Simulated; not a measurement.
# How the lattice of Sn takes up heat

Sn, cubic, space group Fd3̄m (No. 227); a = 6.472 Å. The phonons behind the curve were computed with LDA by density-functional perturbation theory on 4 × 4 × 4 wavevectors (a plane-wave cutoff of 420 eV and 16 × 16 × 16 k-points), at the computed lattice constants.

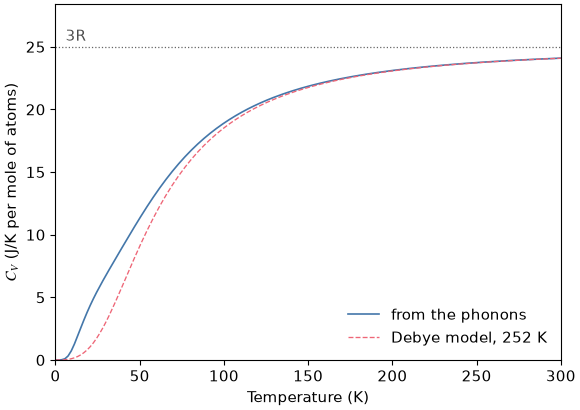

At 300 K the heat capacity is 24.1 J/K per mole of atoms, 97 % of the classical 3R = 24.9. It passes half of the classical value at 55 K. The highest phonon frequency is 188 cm⁻¹, which corresponds to 271 K: far below that temperature the stiffest modes are hardly excited. The dashed line is a Debye model with 252 K, taken from the second moment of the spectrum. It departs most near 28 K, where it is 3.8 J/K lower than the sum over the computed modes. All of this is harmonic, at constant volume.

The run (DFPT phonons, LDA, Sn, 2 atoms, k-mesh 16×16×16, cutoff 420 eV, q-mesh 4×4×4) took 8.6 min on 4 threads of Arm Neoverse V2, shared host.
